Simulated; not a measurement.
Single-point calculation, with input and output: Cu

System: Cu (I4/mmm, 8 atoms in the cell).
Method: DFT r2SCAN, scalar-relativistic, plane waves, PAW, no spin polarisation.

The structure derives from a Materials Project entry. It belongs to a series of runs on one base structure; here: the host in the larger cell, on the changed cell's mesh.

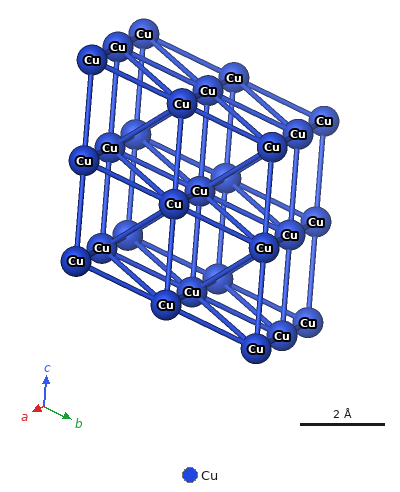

Fig. 1: The structure as given in the input (ball-and-stick view of the cell of the calculation, seen slightly off an axis). An atom can appear more than once, as a periodic image.

Input file
```yaml
crystal:
  lattice:
    - [-2.8915989387, 2.8915989387, 2.7458039476]
    - [2.8915989387, -2.8915989387, 2.7458039476]
    - [2.8915989387, 2.8915989387, -2.7458039476]
  atoms:
    - { symbol: Cu, position: [0.0, 0.0, 0.0] }
    - { symbol: Cu, position: [0.0, 0.0, 0.5] }
    - { symbol: Cu, position: [0.0, 0.5, 0.0] }
    - { symbol: Cu, position: [0.0, 0.5, 0.5] }
    - { symbol: Cu, position: [0.5, 0.0, 0.0] }
    - { symbol: Cu, position: [0.5, 0.0, 0.5] }
    - { symbol: Cu, position: [0.5, 0.5, 0.0] }
    - { symbol: Cu, position: [0.5, 0.5, 0.5] }
basis:
  ecutwfc: 500
kpoints:
  mp_grid: { grid: [8, 8, 8] }
hamiltonian:
  xc: r2scan
scf:
  occupations: { method: gaussian, width: 0.1 }
output:
  forces: true
  stress: true
  eigenvalues: true
```

Launched with:
```bash
dft run input.yaml --threads 2 --pin off --max-ram 5120MiB --backend cpu --events-out ev --progress --plain --runs-dir out
```

What the program printed
```
Engine: dft, x86_64-unknown-linux-gnu
Pseudopotentials: kind: paw
Pseudopotential: Cu, paw, valence charge 19, recommended cutoff 500 eV (meta_gga), Cu.paw
Functional definition: r2SCAN
  parameter k0 = 0.174
  parameter k1 = 0.065
  parameter a1 = 4.9479
  exchange = r2scan_x(k0 = k0, k1 = k1, a1 = a1)
  correlation = r2scan_c
Crystal: 8 atoms, lattice volume = 91.834 Å³
Basis set: ecut = 500 eV, 2339 PW (Γ), exchange–correlation on 144×144×144 points (64 copies of the dense FFT grid, shifted against one another)
Bands: 92, of which v1, the nominal top of the filled ones, is band 76 counted from 1 (75 counted from 0)
Symmetry: 128 space group operations
Space group: I4/mmm (ITA 139), of the structure as read, at distance tolerance 4.5e-5 Å
k-points: 59 of 512
Non-local potential: Cu, projectors of the file, l = 0: 3, l = 1: 2, l = 2: 3, l = 3: 1
PAW form: soft (Blöchl's): semilocal exchange-correlation on the pseudo side does not see the compensation charge
PAW frozen core: Cu, regenerated for the run's functional (the file was generated under x = pbe(κ = 0.804, μ = 0.2195149727645171), c = pbe(β = 0.06672455060314922))
PAW one-centre angular grid: Cu, 590 points (default); XC on 160 Gauss nodes
Initial density: superposition of atomic densities (neutral atoms: chi_scale 0, normalization atom), corrected by the library's trained network
Initial wavefunctions: pseudopotential atomic-orbital guess
Functional: x = r2scan, c = r2scan; τ floored in thin density (d = 2e-4 eV/Å³)
SCF iter   1: F=—  HF=-53049.728339 eV  |F-HF|=—  |Δ(HF+E_count)|=         —  Δρ=3.94e-2  dr2=7.76e-1  dr2_τ=5.87e-3  ethr=1.77e-3  ⟨swp⟩=4.9  Hψ=17106  notcnv=0  defer=168
preconditioner: auto → Kerker (q_TF=auto, 2.967 Å⁻¹)  [metal: Δε(μ)=0.010 eV  Ē_g=11.218 eV  σ=0.100 eV  W_gap=0.05  n_scr=42 (ndim 8)  ℏωp=36.3 eV  f_vac=0.000  D(μ)=3.96/eV (n_scr^D=42)]
SCF iter   2: F=—  HF=-53049.641590 eV  |F-HF|=—  |Δ(HF+E_count)|=   8.67e-2  Δρ=1.08e-2  dr2=3.72e-2  dr2_τ=9.09e-3  ethr=5.10e-4  ⟨swp⟩=2.2  Hψ=9112  notcnv=0  defer=541
SCF iter   3: F=—  HF=-53049.597085 eV  |F-HF|=—  |Δ(HF+E_count)|=   4.45e-2  Δρ=9.18e-3  dr2=5.10e-2  dr2_τ=3.32e-4  ethr=2.45e-5  ⟨swp⟩=2.0  Hψ=9768  notcnv=0  defer=541
SCF iter   4: F=—  HF=-53049.584078 eV  |F-HF|=—  |Δ(HF+E_count)|=   1.30e-2  Δρ=1.49e-3  dr2=1.68e-3  dr2_τ=1.02e-4  ethr=2.45e-5  ⟨swp⟩=1.4  Hψ=6205  notcnv=0  defer=541
SCF iter   5: F=—  HF=-53049.585089 eV  |F-HF|=—  |Δ(HF+E_count)|=   1.01e-3  Δρ=6.43e-4  dr2=3.14e-4  dr2_τ=5.36e-6  ethr=1.11e-6  ⟨swp⟩=2.0  Hψ=7577  notcnv=0  defer=541
SCF iter   6: F=—  HF=-53049.585101 eV  |F-HF|=—  |Δ(HF+E_count)|=   1.18e-5  Δρ=9.21e-5  dr2=7.13e-6  dr2_τ=1.11e-7  ethr=2.06e-7  ⟨swp⟩=2.0  Hψ=7277  notcnv=0  defer=541
SCF iter   7: F=—  HF=-53049.585082 eV  |F-HF|=—  |Δ(HF+E_count)|=   1.96e-5  Δρ=3.58e-5  dr2=8.39e-7  dr2_τ=3.95e-9  ethr=4.69e-9  ⟨swp⟩=2.0  Hψ=7452  notcnv=0  defer=541
SCF iter   8: F=-53049.585082 eV  HF=-53049.585082 eV  |F-HF|=8.85e-9  |Δ(HF+E_count)|=   1.42e-8  Δρ=5.39e-6  dr2=1.75e-8  dr2_τ=8.45e-11  ethr=6.58e-11  ⟨swp⟩=8.5  Hψ=24716  notcnv=0
SCF 1 converged in 8 iterations: F = -53049.585082 eV  dr2 = 1.75e-8
  greatest PAW one-centre occupation: 1.000 electrons in one spin orbital (limit 2), on the Cu atom at site 7 (counted from 0), in its partial waves of l = 0
SCF converged after 8 iterations
Free energy (F): -53049.585082 eV
Harris-Foulkes:  -53049.585082 eV  (|F-HF|=8.85e-9)
Internal energy: -53049.564073 eV  (E = F + TS)
E sigma→0 (E₀):  -53049.574577 eV
Entropy (-TS):   -0.021009 eV (-2.626 meV/atom)
Fermi energy:    17.191112 eV
--- Per-component energies (eV) ---
  E_band       = -3009.351772
  E_kinetic    = 2399.697902
  E_local      = -32066.498821  (includes V_loc(G=0)·N_el)
  E_nonlocal   = 3164.213674
  E_hartree    = 14175.176032
  E_xc         = -671.094773
  E_vxc        = -998.392458  (∫ρ·V_xc dr)
  E_paw        = -13425.892815  (= ΣΔE_a)
  E_vpaw       = -3930.610548  (= ΣTr[D̂ρ^β])
  E_aug_tail   = 0.001228  (compensation charges beyond the density's cutoff)
  E_vtau       = 71.855344  (kinetic-family band-sum trace: ∫τ·v_τ [+ j·A + Jᵃ·Aᵃ] dr)
  E_ewald      = -26622.757635
  E_core_change = -2.408864  (= ΣΔE_core)
  E_smearing   = -0.021009  (= −TS)
  E_closure    = 0.000000  (closes the sum)
  Σ components = -53049.585082   (vs F -53049.585082, Δ=0.00e0)
--- Forces (eV/Å), atoms counted from 1 ---
  atom   1  Cu     0.00000000     0.00000000    -0.00000000
  atom   2  Cu     0.00000000     0.00000000    -0.00000000
  atom   3  Cu     0.00000000    -0.00000000     0.00000000
  atom   4  Cu     0.00000000     0.00000000     0.00000000
  atom   5  Cu     0.00000000    -0.00000000    -0.00000000
  atom   6  Cu     0.00000000     0.00000000     0.00000000
  atom   7  Cu     0.00000000    -0.00000000    -0.00000000
  atom   8  Cu     0.00000000    -0.00000000    -0.00000000
  max |Σ_I F_I| component: 2.21e-28 eV/Å
--- Stress (GPa, compression-positive) ---
       -0.103347      -0.000000       0.000000
        0.000000      -0.103347      -0.000000
       -0.000000      -0.000000       0.165574
  P = ⅓ Tr σ = -0.0137 GPa (-0.137 kbar)
--- Band table (eV; the first three rows and the last of 59) ---
  k-point 0: bands = ["-99.3424", "-99.3254", "-99.3254", "-99.3245", "-99.3245", "-99.3245", "-99.3245", "-99.3113", "-55.2213", "-55.2213", "-55.2213", "-55.2213", "-55.2204", "-55.2204", "-55.1924", "-55.1924", "-55.1830", "-55.1398", "-55.1398", "-55.1398", "-55.1398", "-55.1380", "-55.1380", "-55.0966", "-55.0961", "-55.0961", "-55.0961", "-55.0961", "-55.0930", "-55.0930", "-55.0891", "-55.0891", "7.2237", "11.7800", "11.7800", "11.8207", "11.8207", "11.8207", "11.8207", "12.1648", "12.2236", "13.0363", "13.0363", "13.0363", "13.0363", "13.3073", "13.3073", "13.7555", "13.9702", "13.9702", "14.7591", "14.7591", "14.8244", "14.9238", "14.9238", "14.9238", "14.9238", "15.0033", "15.0033", "15.0481", "15.1667", "15.1667", "15.1667", "15.1667", "15.5492", "15.5492", "15.6115", "15.7238", "15.7238", "15.7552", "15.7552", "15.7552", "15.7552", "16.1768", "16.1768", "16.5996", "16.5996", "16.5996", "16.5996", "21.5275", "21.5275", "22.1204", "22.1204", "22.1204", "22.1204", "25.2300", "25.2300", "27.3370", "30.8347", "31.5734", "34.7976", "35.1727"]
  k-point 1: bands = ["-99.3417", "-99.3260", "-99.3249", "-99.3245", "-99.3245", "-99.3245", "-99.3245", "-99.3119", "-55.2193", "-55.2187", "-55.2187", "-55.2187", "-55.2187", "-55.2156", "-55.1935", "-55.1885", "-55.1813", "-55.1403", "-55.1403", "-55.1403", "-55.1403", "-55.1397", "-55.1364", "-55.0982", "-55.0981", "-55.0981", "-55.0981", "-55.0981", "-55.0979", "-55.0931", "-55.0928", "-55.0893", "7.3784", "11.6987", "11.8674", "11.8750", "11.8750", "11.8750", "11.8750", "12.2115", "12.2692", "13.0561", "13.0561", "13.0561", "13.0561", "13.3317", "13.3760", "13.7581", "13.9441", "14.0291", "14.5755", "14.7108", "14.7328", "14.7944", "14.8380", "14.8380", "14.8380", "14.8380", "15.0034", "15.0447", "15.0627", "15.0627", "15.0627", "15.0627", "15.4389", "15.4813", "15.4813", "15.4813", "15.4813", "15.5156", "15.5283", "15.5558", "15.6473", "15.7171", "16.7356", "16.9342", "16.9342", "16.9342", "16.9342", "21.5670", "22.4413", "22.4413", "22.4413", "22.4413", "22.5688", "24.5762", "24.7755", "27.5794", "31.6824", "32.1259", "33.8328", "33.8328"]
  k-point 2: bands = ["-99.3399", "-99.3279", "-99.3245", "-99.3245", "-99.3245", "-99.3245", "-99.3233", "-99.3134", "-55.2163", "-55.2119", "-55.2119", "-55.2119", "-55.2119", "-55.2018", "-55.1965", "-55.1774", "-55.1765", "-55.1446", "-55.1421", "-55.1421", "-55.1421", "-55.1421", "-55.1319", "-55.1118", "-55.1043", "-55.1031", "-55.1031", "-55.1031", "-55.1031", "-55.1027", "-55.0924", "-55.0897", "7.8356", "11.3438", "12.0304", "12.0304", "12.0304", "12.0304", "12.1014", "12.3531", "12.3887", "13.1054", "13.1054", "13.1054", "13.1054", "13.4015", "13.5766", "13.7583", "13.8701", "13.9441", "14.1997", "14.3714", "14.3714", "14.3714", "14.3714", "14.4063", "14.5947", "14.7233", "14.7708", "14.9231", "14.9231", "14.9231", "14.9231", "15.0042", "15.0359", "15.1407", "15.2479", "15.3367", "15.3367", "15.3367", "15.3367", "15.4347", "15.5746", "15.6980", "17.3384", "17.3384", "17.3384", "17.3384", "17.7574", "21.6963", "23.2186", "23.3802", "23.3802", "23.3802", "23.3802", "23.8627", "24.8587", "28.2751", "31.4045", "31.4045", "31.4045", "31.4045"]
  k-point 58: bands = ["-99.3261", "-99.3261", "-99.3261", "-99.3261", "-99.3252", "-99.3252", "-99.3238", "-99.3238", "-55.1650", "-55.1650", "-55.1627", "-55.1627", "-55.1561", "-55.1561", "-55.1561", "-55.1561", "-55.1527", "-55.1527", "-55.1527", "-55.1527", "-55.1418", "-55.1418", "-55.1418", "-55.1418", "-55.1408", "-55.1408", "-55.1408", "-55.1408", "-55.1389", "-55.1389", "-55.1389", "-55.1389", "11.3434", "11.3434", "11.3434", "11.3434", "11.6672", "11.6672", "13.1148", "13.1148", "13.1148", "13.1148", "13.2272", "13.2272", "13.5766", "13.5766", "13.5766", "13.5766", "13.6872", "13.6872", "14.1204", "14.1204", "14.1204", "14.1204", "14.1633", "14.1633", "14.1633", "14.1633", "14.3332", "14.3332", "14.3332", "14.3332", "14.6905", "14.6905", "14.7562", "14.7562", "14.7562", "14.7562", "15.0384", "15.0384", "15.1484", "15.1484", "15.6733", "15.6733", "15.6733", "15.6733", "16.1064", "16.1064", "23.7660", "23.7660", "24.1362", "24.1362", "24.1362", "24.1362", "25.6213", "25.6213", "31.8194", "31.8194", "31.8194", "31.8194", "32.4074", "32.4074"]
```

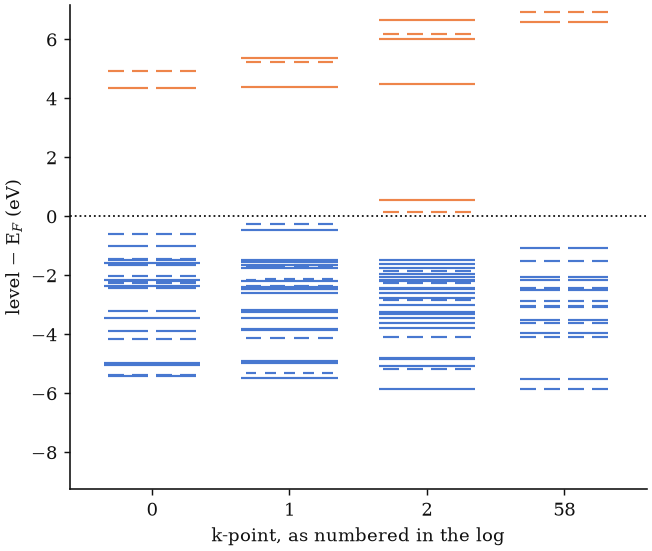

Fig. 2: Kohn–Sham levels near the Fermi level (dotted) at the few k-points that the log prints; levels within 0.02 eV of each other stand side by side. The system is metallic on the full mesh.

Summary

| quantity | value |
| --- | --- |
| outcome | converged |
| space group (tolerance 0.01 Å) | I4/mmm (139) |
| electrons treated | 152 |
| free energy | −53049.5851 eV |
| Fermi energy | 17.191 eV |
| gap on the k-point mesh | none (metallic) |
| pressure | −0.01 GPa |
| largest force (length of the vector) | under 0.001 eV/Å |
| hardware | 2 threads of Intel Xeon (Granite Rapids), 16 GiB of memory available, shared host |
| wall time | 12 s (CPU time 24 s) |
| peak memory | 0.95 GiB |
